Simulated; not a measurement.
# NaH2− (singlet): one geometry, many settings at distance Na1–H2 = 5.476 Å

What do other methods and options give for NaH2− (singlet) at this geometry, and how long do they take?

The runs use an electronic-structure code, Gaussian basis; the settings change from run to run.

27 further runs of the same task are left out: 11 for a known fault of the program, 1 for a mislabelled method, 7 that didn't finish, 8 set aside as unsound or not needed.

**1. The geometry**

The geometry derives from a PBE0/def2-TZVPD stationary point (not a proven minimum). One bond is set to the value named and the two fragments are kept rigid.

3 atoms, charge -1, spin multiplicity 1.

Atoms are counted from 1 here; the program's logs count them from 0.

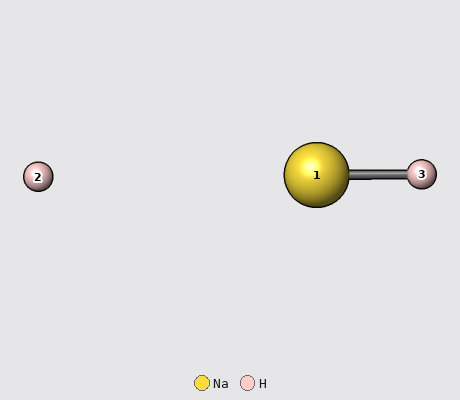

The structure; sodium yellow, hydrogen pink; atoms are numbered from 1 in the order of the file.

**2. NEVPT4(SD)(6,3)/def2-mTZVP**

Contents of in.yaml:

```yaml
crystal:
  periodic: [false, false, false]
  atoms:
    - {symbol: Na, position_ang: [0.000000, 0.000000, -1.136747]}
    - {symbol: H, position_ang: [0.000000, 0.000000, 4.339253]}
    - {symbol: H, position_ang: [0.000000, 0.000000, -3.202507]}
basis:
  gaussian: {orbitals: def2-mTZVP}
total_charge: -1
correlation: {method: fic_nevpt4_sd, electrons: all, active_space: {window: {electrons: 6, orbitals: 3}}}
scf: {lower_state_search: full}
```

Started as:

```console
dft run in.yaml --threads 1 --pin off --events-out ev --progress --plain --max-ram 2393MiB
```

Output:

```text
Functional definition: HF
  name "HF"
  cite "Fock, Z. Phys. 61, 126 (1930) doi:10.1007/BF01340294"
  parent pbe
  exchange = exact_x
  correlation = 0
234 factors; integrals over basis functions are off by at most 2.6e-4 eV
mean field evaluation 1: about -4431.6354 eV, gradient 6.5e0 eV
mean field evaluation 2: about -4431.6359 eV, gradient 6.5e0 eV
mean field evaluation 4: about -4432.0682 eV, gradient 4.6e-1 eV
mean field evaluation 8: about -4432.0735 eV, gradient 4.9e-3 eV
mean field -4432.07350721 eV, -162.8756972228 hartree, gradient 2.2e-6 eV, S^2 0.000000; 0 other end points of the search recorded, 0 dependent functions left out; unrestricted orbitals would lower it
reference -4432.07350721 eV, -162.8756972228 hartree; 7, 7 occupied and 13, 13 virtual orbitals, 234 factors
state -4432.07350721 eV, -162.8756972228 hartree
state -4432.07350721 eV, -162.8756972228 hartree; corrected -4435.04040294 eV, -162.9847286296 hartree
WARN: 3 active orbitals are nearly empty or full. The corrections depend on them more than the energy does, and are more stable in an active space without them
Total energy: -4435.04040294 eV, -162.9847286296 hartree
```

Wall time 0.36 s (1 thread of Intel Xeon Platinum 8259CL at 2.50GHz, shared host).

From the report: 1 determinant; active occupations 2.00, 2.00, 2.00. The report marks this result as in doubt.

**3. CCSD on UHF/aug-cc-pVDZ**

Contents of in.yaml:

```yaml
crystal:
  periodic: [false, false, false]
  atoms:
    - {symbol: Na, position_ang: [0.000000, 0.000000, -1.136747]}
    - {symbol: H, position_ang: [0.000000, 0.000000, 4.339253]}
    - {symbol: H, position_ang: [0.000000, 0.000000, -3.202507]}
basis:
  gaussian: {orbitals: aug-cc-pVDZ}
total_charge: -1
magnetization: {spin_polarized: true, initial_magnetization: 0}
correlation: {method: ccsd, electrons: valence}
scf: {lower_state_search: off}
```

The command is unchanged.

Output (excerpt; [...] marks lines left out):

```text
Functional definition: HF
  name "HF"
  cite "Fock, Z. Phys. 61, 126 (1930) doi:10.1007/BF01340294"
  parent pbe
[...]
419 factors; integrals over basis functions are off by at most 4.5e-4 eV
[...]
mean field -4432.53756361 eV, -162.8927509808 hartree, gradient 2.6e-6 eV, S^2 0.000000; 0 other end points of the search recorded, 0 dependent functions left out
1 core orbitals not correlated: weight in the atoms' cores, before any rotation towards them, 1.000 or more for the frozen orbitals, at most 0.000 for the correlated occupied ones
reference -4432.53756361 eV, -162.8927509808 hartree; 6, 6 occupied and 38, 38 virtual orbitals, 419 factors
second order -1.41746570 eV of doubles, -0.00000000 eV of singles
cycle   1  -1.79297155 eV  change   -3.8e-1 eV  update   7.2e-2
[...]
cycle  17  -2.03937932 eV  change   -6.3e-6 eV  update   4.8e-6
Total energy: -4434.57694293 eV, -162.9676967885 hartree
Checks for a lower state left out: stability, starts, cluster_reference, orbital_swaps, neighbouring_geometries, increment
```

Wall time 1.3 s (1 thread of Intel Xeon Platinum 8259CL at 2.50GHz, shared host).

From the report: ⟨S²⟩ of the determinant 0.000 (pure singlet: 0.00); correlation -2.0394 eV; T1 0.025; largest double amplitude 0.13.

**4. CISDT/STO-3G**

Contents of in.yaml:

```yaml
crystal:
  periodic: [false, false, false]
  atoms:
    - {symbol: Na, position_ang: [0.000000, 0.000000, -1.136747]}
    - {symbol: H, position_ang: [0.000000, 0.000000, 4.339253]}
    - {symbol: H, position_ang: [0.000000, 0.000000, -3.202507]}
basis:
  gaussian: {orbitals: STO-3G}
total_charge: -1
correlation: {active_space: {ras: {orbitals: [6, 0, 4], electrons: 12, max_holes: 3, max_particles: 3}, fixed_orbitals: true}}
output: {forces: true}
```

The command is unchanged.

Output (excerpt; [...] marks lines left out):

```text
Functional definition: HF
  name "HF"
  cite "Fock, Z. Phys. 61, 126 (1930) doi:10.1007/BF01340294"
  parent pbe
[...]
103 factors; integrals over basis functions are off by at most 1.2e-4 eV
[...]
mean field -4366.31698724 eV, -160.4591896850 hartree, gradient 2.2e-6 eV, S^2 0.000000; 0 other end points of the search recorded, 0 dependent functions left out
reference -4366.31698724 eV, -160.4591896850 hartree; 7, 7 occupied and 4, 4 virtual orbitals, 103 factors
state -4367.78986868 eV, -160.5133170799 hartree
[...]
Total energy: -4367.78986868 eV, -160.5133170799 hartree
Atom 0 at     0.000000     0.000000    -1.136747 Å, force     0.000000     0.000000    -3.419360 eV/Å
Atom 1 at     0.000000     0.000000     4.339253 Å, force    -0.000000     0.000000    -0.169362 eV/Å
Atom 2 at     0.000000     0.000000    -3.202507 Å, force    -0.000000     0.000000     3.588721 eV/Å
Dipole moment:    -0.000000     0.000000    -3.785089 e Å
```

Wall time 0.39 s (1 thread of Intel Xeon Platinum 8259CL at 2.50GHz, shared host).

From the report: 1,363 determinants.

**5. MP2 on RHF/x2c-TZVPPall**

Contents of in.yaml:

```yaml
crystal:
  periodic: [false, false, false]
  atoms:
    - {symbol: Na, position_ang: [0.000000, 0.000000, -1.136747]}
    - {symbol: H, position_ang: [0.000000, 0.000000, 4.339253]}
    - {symbol: H, position_ang: [0.000000, 0.000000, -3.202507]}
basis:
  gaussian: {orbitals: x2c-TZVPPall}
total_charge: -1
magnetization: {spin_polarized: false}
correlation: {method: mp2, electrons: outside_noble_gas}
scf: {lower_state_search: light}
```

Same command.

Output:

```text
Functional definition: HF
  name "HF"
  cite "Fock, Z. Phys. 61, 126 (1930) doi:10.1007/BF01340294"
  parent pbe
  exchange = exact_x
  correlation = 0
426 factors; integrals over basis functions are off by at most 2.1e-3 eV
mean field evaluation 1: about -4437.4077 eV, gradient 7.0e0 eV
mean field evaluation 2: about -4437.4073 eV, gradient 7.0e0 eV
mean field evaluation 4: about -4437.9188 eV, gradient 5.5e-1 eV
mean field evaluation 8: about -4437.9217 eV, gradient 5.1e-2 eV
mean field evaluation 16: about -4437.9217 eV, gradient 3.0e-6 eV
mean field -4437.92174530 eV, -163.0906160083 hartree, gradient 3.0e-6 eV, S^2 0.000000; 0 other end points of the search recorded, 0 dependent functions left out; unrestricted orbitals would lower it
5 core orbitals not correlated: weight in the atoms' cores, before any rotation towards them, 1.000 or more for the frozen orbitals, at most 0.000 for the correlated occupied ones
reference -4437.92174530 eV, -163.0906160083 hartree; 2, 2 occupied and 53, 53 virtual orbitals, 426 factors
second order -1.38041164 eV of doubles, -0.00000000 eV of singles
Total energy: -4439.30215694 eV, -163.1413452004 hartree
Relativity: scalar
```

It took 0.42 s on 1 thread of Intel Xeon Platinum 8259CL at 2.50GHz, shared host.

**6. CCSD on UHF/6-31G**

Contents of in.yaml:

```yaml
crystal:
  periodic: [false, false, false]
  atoms:
    - {symbol: Na, position_ang: [0.000000, 0.000000, -1.136747]}
    - {symbol: H, position_ang: [0.000000, 0.000000, 4.339253]}
    - {symbol: H, position_ang: [0.000000, 0.000000, -3.202507]}
basis:
  gaussian: {orbitals: 6-31G, point_charges: [{charge: -0.50, position_ang: [3.622, -0.966, -0.182]}]}
total_charge: -1
magnetization: {spin_polarized: true, initial_magnetization: 0}
correlation: {method: ccsd, electrons: outside_noble_gas}
```

Same command.

Output (excerpt; [...] marks lines left out):

```text
Functional definition: HF
  name "HF"
  cite "Fock, Z. Phys. 61, 126 (1930) doi:10.1007/BF01340294"
  parent pbe
[...]
198 factors; integrals over basis functions are off by at most 1.9e-4 eV
[...]
mean field -4430.73050456 eV, -162.8263427856 hartree, gradient 2.9e-6 eV, S^2 0.907665; 17 other end points of the search recorded, 0 dependent functions left out
determinant -4430.73050456 eV, -162.8263427856 hartree, with singles and doubles -4431.37806333 eV, -162.8501401315 hartree
determinant -4430.07378997 eV, -162.8022089694 hartree, with singles and doubles -4431.48104202 eV, -162.8539245284 hartree
determinant -4429.59075813 eV, -162.7844578770 hartree, with singles and doubles -4430.19083314 eV, -162.8065102269 hartree
determinant -4429.38978421 eV, -162.7770722214 hartree, with singles and doubles -4430.33090572 eV, -162.8116577991 hartree
[...]
determinant -4427.73833874 eV, -162.7163827199 hartree, with singles and doubles -4428.10342240 eV, -162.7297992969 hartree
determinant -4427.71907620 eV, -162.7156748345 hartree, with singles and doubles -4428.29832933 eV, -162.7369619945 hartree
determinant -4430.73050456 eV, -162.8263427856 hartree, with singles and doubles -4431.49121309 eV, -162.8542983084 hartree
determinant -4430.07378997 eV, -162.8022089694 hartree, with singles and doubles -4431.49461472 eV, -162.8544233160 hartree
5 core orbitals not correlated: weight in the atoms' cores, before any rotation towards them, 1.000 or more for the frozen orbitals, at most 0.000 for the correlated occupied ones
reference -4430.73050456 eV, -162.8263427856 hartree; 2, 2 occupied and 10, 10 virtual orbitals, 198 factors
second order -0.38128385 eV of doubles, -0.00000000 eV of singles
cycle   1  -0.76071085 eV  change   -2.3e-6 eV  update   4.6e-6
[...]
cycle   9  -0.76074478 eV  change   -2.6e-6 eV  update   8.4e-7
Total energy: -4431.49124934 eV, -162.8542996407 hartree
```

Run time: 0.78 s. Hardware: 1 thread of Intel Xeon Platinum 8259CL at 2.50GHz, shared host.

From the report: ⟨S²⟩ of the determinant 0.908 (pure singlet: 0.00); correlation -0.7607 eV; T1 0.158; largest double amplitude 0.39. The determinant is far from a pure spin state, so its energy mixes those of several spin states (harmless only where they are near-degenerate, as at dissociation).

**7. CCSDT on RHF/6-31G***

Contents of in.yaml:

```yaml
crystal:
  periodic: [false, false, false]
  atoms:
    - {symbol: Na, position_ang: [0.000000, 0.000000, -1.136747]}
    - {symbol: H, position_ang: [0.000000, 0.000000, 4.339253]}
    - {symbol: H, position_ang: [0.000000, 0.000000, -3.202507]}
basis:
  gaussian: {orbitals: "6-31G*"}
total_charge: -1
magnetization: {spin_polarized: false}
correlation: {method: ccsdt, electrons: valence, diis_vectors: 12}
```

Same command.

Output (excerpt; [...] marks lines left out):

```text
Functional definition: HF
  name "HF"
  cite "Fock, Z. Phys. 61, 126 (1930) doi:10.1007/BF01340294"
  parent pbe
[...]
354 factors; integrals over basis functions are off by at most 1.3e-7 eV
[...]
mean field -4431.19995736 eV, -162.8435948579 hartree, gradient 6.5e-7 eV, S^2 0.000000; 0 other end points of the search recorded, 0 dependent functions left out; unrestricted orbitals would lower it
1 core orbitals not correlated: weight in the atoms' cores, before any rotation towards them, 1.000 or more for the frozen orbitals, at most 0.000 for the correlated occupied ones
reference -4431.19995736 eV, -162.8435948579 hartree; 6, 6 occupied and 16, 16 virtual orbitals, 354 factors
second order -0.95857137 eV of doubles, -0.00000000 eV of singles
cycle   1  -1.15779087 eV  change   -2.0e-1 eV  update   1.6e-1
[...]
cycle  20  -1.81120579 eV  change   -1.4e-7 eV  update   8.1e-7
WARN: these amplitudes may be one of several solutions (largest doubles amplitude 0.57, level shift 0.00 eV)
Total energy: -4433.01116315 eV, -162.9101554428 hartree
```

Run time: 1.4 s. Hardware: 1 thread of Intel Xeon Platinum 8259CL at 2.50GHz, shared host.

From the report: correlation -1.8112 eV; T1 0.118; largest double amplitude 0.57. The report flags that the cluster equations may have other roots.

**8. NEVPT2(4,6)/def2-TZVP**

Contents of in.yaml:

```yaml
crystal:
  periodic: [false, false, false]
  atoms:
    - {symbol: Na, position_ang: [0.000000, 0.000000, -1.136747]}
    - {symbol: H, position_ang: [0.000000, 0.000000, 4.339253]}
    - {symbol: H, position_ang: [0.000000, 0.000000, -3.202507]}
basis:
  gaussian: {orbitals: def2-TZVP}
total_charge: -1
correlation: {method: sc_nevpt2, electrons: outside_noble_gas, active_space: {window: {electrons: 4, orbitals: 6}}}
accuracy: high
output: {forces: true}
```

Launched as before.

Output (excerpt; [...] marks lines left out):

```text
Functional definition: HF
  name "HF"
  cite "Fock, Z. Phys. 61, 126 (1930) doi:10.1007/BF01340294"
  parent pbe
[...]
676 factors; integrals over basis functions are off by at most 6.6e-9 eV
[...]
mean field -4432.24279610 eV, -162.8819184745 hartree, gradient 2.2e-8 eV, S^2 0.000000; 0 other end points of the search recorded, 0 dependent functions left out; unrestricted orbitals would lower it
reference -4432.24279610 eV, -162.8819184745 hartree; 7, 7 occupied and 37, 37 virtual orbitals, 676 factors
state -4433.65091263 eV, -162.9336658026 hartree
state -4433.65091263 eV, -162.9336658026 hartree; corrected -4433.80856973 eV, -162.9394595943 hartree
[...]
Total energy: -4433.80856973 eV, -162.9394595943 hartree
Atom 0 at     0.000000     0.000000    -1.136747 Å, force    -0.000000     0.000000     0.065922 eV/Å
Atom 1 at     0.000000     0.000000     4.339253 Å, force     0.000000    -0.000000    -0.330179 eV/Å
Atom 2 at     0.000000     0.000000    -3.202507 Å, force     0.000000    -0.000000     0.264257 eV/Å
Dipole moment:     0.000000    -0.000000    -1.845525 e Å
```

Wall time 4.7 s (1 thread of Intel Xeon Platinum 8259CL at 2.50GHz, shared host).

From the report: 125 determinants; active occupations 1.94, 1.80, 0.20, 0.04, 0.01, 0.00.

**9. HF/aug-cc-pVDZ**

Contents of in.yaml:

```yaml
crystal:
  periodic: [false, false, false]
  atoms:
    - {symbol: Na, position_ang: [0.000000, 0.000000, -1.136747]}
    - {symbol: H, position_ang: [0.000000, 0.000000, 4.339253]}
    - {symbol: H, position_ang: [0.000000, 0.000000, -3.202507]}
basis:
  gaussian: {orbitals: aug-cc-pVDZ}
total_charge: -1
magnetization: {spin_polarized: false}
hamiltonian: {xc: hf}
output: {orbitals: {seedname: orbitals}}
```

Same command.

Output:

```text
Functional definition: HF
  name "HF"
  cite "Fock, Z. Phys. 61, 126 (1930) doi:10.1007/BF01340294"
  parent pbe
  exchange = exact_x
  correlation = 0
511 factors; their error is unknown
mean field evaluation 1: about -4431.8119 eV, gradient 6.6e0 eV
mean field evaluation 2: about -4432.3223 eV, gradient 1.4e0 eV
mean field evaluation 4: about -4432.3546 eV, gradient 6.2e-2 eV
mean field evaluation 8: about -4431.9938 eV, gradient 6.6e0 eV
mean field -4432.53743023 eV, -162.8927460790 hartree, gradient 1.4e-5 eV, S^2 0.000000; 0 other end points of the search recorded, 0 dependent functions left out
reference -4432.53743023 eV, -162.8927460790 hartree; 7, 7 occupied and 38, 38 virtual orbitals, 511 factors
Total energy: -4432.53743023 eV, -162.8927460790 hartree
```

Run time: 0.18 s. Hardware: 1 thread of Intel Xeon Platinum 8259CL at 2.50GHz, shared host.

**10. BCCD on RHF/def2-TZVP**

in.yaml, as its differences from that of step 9:

```diff
@@ -7,6 +7,6 @@
 basis:
-  gaussian: {orbitals: aug-cc-pVDZ}
+  gaussian: {orbitals: def2-TZVP}
 total_charge: -1
 magnetization: {spin_polarized: false}
-hamiltonian: {xc: hf}
-output: {orbitals: {seedname: orbitals}}
+correlation: {method: bccd, electrons: outside_noble_gas}
+scf: {lower_state_search: off}
```

Same command.

Output (excerpt; [...] marks lines left out):

```text
Functional definition: HF
  name "HF"
  cite "Fock, Z. Phys. 61, 126 (1930) doi:10.1007/BF01340294"
  parent pbe
[...]
383 factors; integrals over basis functions are off by at most 1.4e-3 eV
[...]
mean field -4432.24283743 eV, -162.8819199936 hartree, gradient 1.3e-6 eV, S^2 0.000000; 0 other end points of the search recorded, 0 dependent functions left out
5 core orbitals not correlated: weight in the atoms' cores, before any rotation towards them, 1.000 or more for the frozen orbitals, at most 0.000 for the correlated occupied ones
reference -4432.24283743 eV, -162.8819199936 hartree; 2, 2 occupied and 37, 37 virtual orbitals, 383 factors
second order -1.11464009 eV of doubles, -0.00000000 eV of singles
cycle   1  -1.37131537 eV  change   -2.6e-1 eV  update   7.8e-2
[...]
cycle  15  -1.63230091 eV  change   -7.7e-7 eV  update   3.2e-6
Total energy: -4433.87513834 eV, -162.9419059455 hartree
Checks for a lower state left out: stability, starts, cluster_reference, orbital_swaps, neighbouring_geometries, increment
```

Wall time 0.51 s (1 thread of Intel Xeon Platinum 8259CL at 2.50GHz, shared host).

From the report: correlation -1.6323 eV; largest double amplitude 0.19.

**11. The runs in one table**

 † marks a result that the program doubts.

```csv
level,correlated,functions,energy (eV),time
"NEVPT4(SD)(6,3)/def2-mTZVP †",all,20,-4435.0404,0.36 s
CCSD on UHF/aug-cc-pVDZ,valence,45,-4434.5769,1.3 s
CISDT/STO-3G,valence,11,-4367.7899,0.39 s
MP2 on RHF/x2c-TZVPPall,outside noble gas,60,-4439.3022,0.42 s
CCSD on UHF/6-31G (beside a point charge),outside noble gas,17,-4431.4912,0.78 s
CCSDT on RHF/6-31G* †,valence,23,-4433.0112,1.4 s
"NEVPT2(4,6)/def2-TZVP",outside noble gas,44,-4433.8086,4.7 s
HF/aug-cc-pVDZ,,45,-4432.5374,0.18 s
BCCD on RHF/def2-TZVP,outside noble gas,44,-4433.8751,0.51 s
```

**12. Results**

| quantity | value |
| --- | --- |
| runs | 9 |
| quickest | HF/aug-cc-pVDZ, 0.18 s |
| slowest | NEVPT2(4,6)/def2-TZVP, 4.7 s |

Total energies in different bases, with other cores or another treatment of relativity can't be set against each other. NEVPT2(4,6)/def2-TZVP took 26 times as long as HF/aug-cc-pVDZ; the jobs differ in more than the method.
